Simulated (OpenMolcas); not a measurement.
# Multiconfigurational calculation, with input and output: Pr⁴⁺

System: Pr⁴⁺, among 8 point charges of −2 e at 2.71 Å, hexagonal bipyramid (D6h), axial distortion 1.17, whose field is part of the energies.
Method: state-averaged CASSCF, active space 1 electron in the shell 4f, basis ANO-RCC-VTZP, DKH2 scalar Hamiltonian, spin-orbit coupling by RASSI with atomic mean-field integrals (OpenMolcas).

### The input
```
&GATEWAY
Coord
1

Pr 0.0 0.0 0.0
Basis=ANO-RCC-VTZP
Group=XYZ
NoMove
AngMom=0.0 0.0 0.0
AMFI
XField
4 Angstrom 0
2.710000 0.000000 0.000000 -2.000000
1.355000 2.346929 0.000000 -2.000000
1.355000 -2.346929 0.000000 -2.000000
0.000000 0.000000 3.170700 -2.000000
&SEWARD
&RASSCF
FileOrb=start.orb
Symmetry=2
Spin=2
nActEl=1 0 0
Inactive=15 12
Ras2=0 7
CIRoot=7 7 1
SDav=7
CIMx=300
Iter=120 100
PrWF=0.3
OrbListing=Nothing
MaxOrb=0
LevShft=1.5
>>> COPY $Project.JobIph JOB001
&RASSI
NrOfJobIphs=1 7
1 2 3 4 5 6 7
IphNames
JOB001
EJob
SpinOrbit
DIPRint=1.0
SOCoupling=1000.0
Subsets=2
Property=9
'ANGMOM' 1 'ANGMOM' 2 'ANGMOM' 3 'MLTPL  1' 1 'MLTPL  1' 2 'MLTPL  1' 3
'AMFI' 1 'AMFI' 2 'AMFI' 3
SOProperty=3
'ANGMOM' 1 'ANGMOM' 2 'ANGMOM' 3
```

The file start.orb holds starting orbitals from an earlier step. A driver script formed the levels outside the program, from RASSI's spin-orbit matrix and the active-space energies, averaged over the components of each term or state.

Hardware: 1 thread of Arm Neoverse V2, 24 GiB of memory available, shared host.

Launched with:
```bash
OMP_NUM_THREADS=1 MOLCAS_MEM=2252 MOLCAS_PROJECT=a pymolcas a.inp > a.log  # once for each step of the input, in one work folder
```

### The program's output (extracts)
```
--- SEWARD ---
Basis set label: PR.ANO-RCC...8S7P5D3F2G1H.

      Electronic valence basis set:
      ------------------
      Associated Effective Charge  59.000000 au
      Associated Actual Charge     59.000000 au
      Nuclear Model: Point charge

      Shell  nPrim  nBasis  Cartesian Spherical Contaminant
         s      25       8        X
         p      22       7        X
         d      15       5                 X
         f      11       3                 X
         g       4       2                 X
         h       2       1                 X
                  Relativistic Douglas-Kroll-Hess integrals:
                    - DKH order of Hamiltonian: 2
                    - DKH order of Properties : 0
                  Atomic mean-field integrals
--- RASSCF ---
Wave function specifications:
      -----------------------------

      Number of closed shell electrons          54
      Number of electrons in active shells       1
      Max number of holes in RAS1 space          0
      Max nr of electrons in RAS3 space          0
      Number of inactive orbitals               27
      Number of active orbitals                  7
      Number of secondary orbitals              70
      Spin quantum number                      0.5
      State symmetry                             2
Orbital specifications:
      -----------------------

      Symmetry species                           1   2
                                                ag  au
      Frozen orbitals                            0   0
      Inactive orbitals                         15  12
      Active orbitals                            0   7
      RAS1 orbitals                              0   0
      RAS2 orbitals                              0   7
      RAS3 orbitals                              0   0
      Secondary orbitals                        36  34
      Deleted orbitals                           0   0
      Number of basis functions                 51  53
      Number of CSFs                             7
      Number of root(s) required                 7
      Iter CI   SX   CI       RASSCF       Energy    max ROT     max BLB   max BLB  Level Ln srch  Step   QN
          iter iter root      energy       change     param      element    value   shift minimum  type update
 Nr of preliminary CI iterations:   1
      Total energies have been shifted. Add                -9000.00 au
        1   1    9    0  -238.84118823    0.00E+00  -1.17E-01*  10  23 2 -4.70E-01*  0.91   0.00    SX    NO
        2   1    9    0  -239.14065612   -2.99E-01*  1.71E-02   10  20 2  1.05E-01*  1.23   0.00    SX    NO
        3   1    9    0  -239.15844403   -1.78E-02*  8.26E-03   10  20 2  5.07E-02*  1.25   0.00    SX    NO
        4   1    8    0  -239.16173189   -3.29E-03*  3.88E-03   10  20 2  2.39E-02*  1.26   0.00    SX    NO
        5   1    8    0  -239.16247355   -7.42E-04*  3.69E-03   10  20 2  1.15E-02*  1.26   1.97    LS   YES
        6   1    7    0  -239.16270970   -2.36E-04*  6.85E-04   10  17 2 -2.99E-03*  1.27   1.02    QN   YES
        7   1    7    0  -239.16272325   -1.35E-05*  8.19E-04   10  17 2 -2.11E-03*  1.27   2.20    LS   YES
        8   1    6    0  -239.16272900   -5.75E-06* -3.21E-04   10  17 2 -1.06E-03*  1.27   1.00    QN   YES
        9   1    6    0  -239.16273113   -2.12E-06* -3.49E-04   10  17 2 -6.51E-04*  1.27   2.09    LS   YES
       10   1    6    0  -239.16273192   -7.93E-07*  1.07E-04   15  16 1  3.63E-04*  1.27   1.00    QN   YES
       11   1    5    0  -239.16273217   -2.45E-07*  4.60E-05   10  33 2 -1.25E-04*  1.27   1.30    QN   YES
       12   1    5    0  -239.16273220   -3.37E-08*  2.33E-05   12  16 2  7.63E-05   1.27   1.28    QN   YES
       13   1    4    0  -239.16273221   -6.10E-09   2.02E-05   12  16 2  4.90E-05   1.27   1.42    QN   YES
      Convergence after 13 iterations
       14   1    4    0  -239.16273221   -1.70E-09   2.02E-05   12  16 2  2.38E-05   1.27   1.42    QN   YES
      Natural orbitals and occupation numbers for root  1
      sym 2:  -0.000000  -0.000000   0.000000   1.000000   0.000000  -0.000000  -0.000000
      Natural orbitals and occupation numbers for root  2
      sym 2:   0.000000  -0.000000   1.000000   0.000000   0.000000  -0.000000   0.000000
      Natural orbitals and occupation numbers for root  3
      sym 2:   1.000000   0.000000   0.000000   0.000000   0.000000  -0.000000   0.000000
::    RASSCF root number  1 Total energy:  -9239.16599348
::    RASSCF root number  2 Total energy:  -9239.16544566
::    RASSCF root number  3 Total energy:  -9239.16544566
::    RASSCF root number  4 Total energy:  -9239.16360193
::    RASSCF root number  5 Total energy:  -9239.16360193
::    RASSCF root number  6 Total energy:  -9239.15771262
::    RASSCF root number  7 Total energy:  -9239.15732418
--- RASSI ---
SPIN-FREE ENERGIES:
  (Shifted by EMIN (a.u.) =      -9239.1659934760)

 SF State       Relative EMIN(au)   Rel lowest level(eV)    D:o, cm**(-1)      L_eff

     1             0.0000000000        0.0000000000              0.0000         3.0
     2             0.0005478148        0.0149068008            120.2315         3.0
     3             0.0005478148        0.0149068008            120.2315         3.0
     4             0.0023915436        0.0650772164            524.8831         3.0
     5             0.0023915436        0.0650772164            524.8831         3.0
     6             0.0082808599        0.2253336760           1817.4387         3.0
     7             0.0086693006        0.2359036863           1902.6915         3.0
     Dipole printing threshold changed to   1.00000000E+00
Eigenvalues of complex Hamiltonian:
   -----------------------------------
  (Shifted by EMIN (a.u.) =      -9239.1659934760)

 SO State       Relative EMIN(au)   Rel lowest level(eV)    D:o, cm**(-1)     J-value

     1            -0.0079922622        0.0000000000              0.0000         2.5
     2            -0.0079922622        0.0000000000              0.0000         2.5
     3            -0.0064612032        0.0416622357            336.0286         2.1
     4            -0.0064612032        0.0416622357            336.0286         2.1
     5            -0.0011583114        0.1859612727           1499.8788         1.2
     6            -0.0011583114        0.1859612727           1499.8788         1.2
     7             0.0064522333        0.3930547442           3170.2003         3.5
     8             0.0064522333        0.3930547442           3170.2003         3.5
     9             0.0073453023        0.4173563899           3366.2063         3.2
    10             0.0073453023        0.4173563899           3366.2063         3.2
    11             0.0099042029        0.4869876218           3927.8201         2.6
    12             0.0099042029        0.4869876218           3927.8201         2.6
    13             0.0147389157        0.6185468591           4988.9169         1.4
    14             0.0147389157        0.6185468591           4988.9169         1.4
Weights of the five most important spin-orbit-free states for each spin-orbit state.

 SO State  Total energy (au)           Spin-free states, spin, and weights
 -------------------------------------------------------------------------------------------------------
    1        -0.007992       1 0.5  0.4467    2 0.5  0.2767    3 0.5  0.2767    4 0.5  0.0000    5 0.5  0.0000
    2        -0.007992       1 0.5  0.4467    2 0.5  0.2767    3 0.5  0.2767    4 0.5  0.0000    5 0.5  0.0000
    3        -0.006461       4 0.5  0.3294    5 0.5  0.3294    3 0.5  0.1706    2 0.5  0.1706    1 0.5  0.0000
    4        -0.006461       4 0.5  0.3294    5 0.5  0.3294    3 0.5  0.1706    2 0.5  0.1706    1 0.5  0.0000
    5        -0.001158       6 0.5  0.3561    7 0.5  0.3392    5 0.5  0.1523    4 0.5  0.1523    1 0.5  0.0000
    6        -0.001158       6 0.5  0.3561    7 0.5  0.3392    5 0.5  0.1523    4 0.5  0.1523    1 0.5  0.0000
    7         0.006452       1 0.5  0.5533    2 0.5  0.2233    3 0.5  0.2233    5 0.5  0.0000    6 0.5  0.0000
    8         0.006452       1 0.5  0.5533    2 0.5  0.2233    3 0.5  0.2233    5 0.5  0.0000    6 0.5  0.0000
    9         0.007345       3 0.5  0.3294    2 0.5  0.3294    4 0.5  0.1706    5 0.5  0.1706    1 0.5  0.0000
   10         0.007345       3 0.5  0.3294    2 0.5  0.3294    4 0.5  0.1706    5 0.5  0.1706    1 0.5  0.0000
   11         0.009904       5 0.5  0.3476    4 0.5  0.3476    6 0.5  0.1647    7 0.5  0.1401    3 0.5  0.0000
   12         0.009904       5 0.5  0.3476    4 0.5  0.3476    6 0.5  0.1647    7 0.5  0.1401    3 0.5  0.0000
```

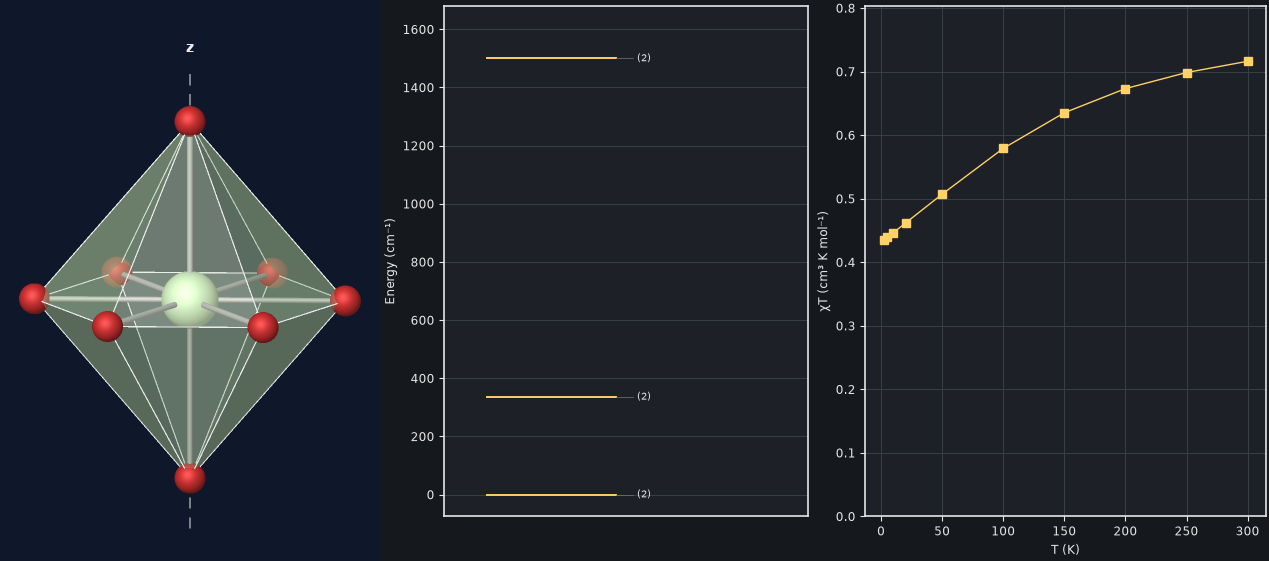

Figure 1. Pr⁴⁺ (4f) among 8 point charges of −2 e at 2.71 Å, arranged as: hexagonal bipyramid (D6h), axial distortion 1.17, with its levels and susceptibility. Labels give the representation in O, Td, D4 or D3 as the site allows (double group for half-integer spin) where it could be assigned and, in brackets, the degeneracy; spin-free states, where drawn, share the zero of the spin-orbit levels. Powder susceptibility by Van Vleck's formula. The ground level is a Kramers doublet, 100 % from states of spin multiplicity 2, effective J = 2.50, with |mJ| = 1/2 the largest share (100 %). Its principal g values are 0.89, 2.55 and 2.55, easy-plane. The next level lies at 336 cm⁻¹. The lowest J multiplet spreads over 1,500 cm⁻¹. χT is 0.434 cm³ K mol⁻¹ at 2 K and 0.716 at 300 K, an effective moment of 2.39 μB.

### Summary

- outcome: converged
- energy of the lowest spin-free term: −9239.16599 hartree
- energy of the lowest spin-orbit level: −9239.17399 hartree
- largest spread among components of a term: 0.0 cm⁻¹
- wall time: 21 s

### Remarks

To bear in mind: point charges have no covalency.
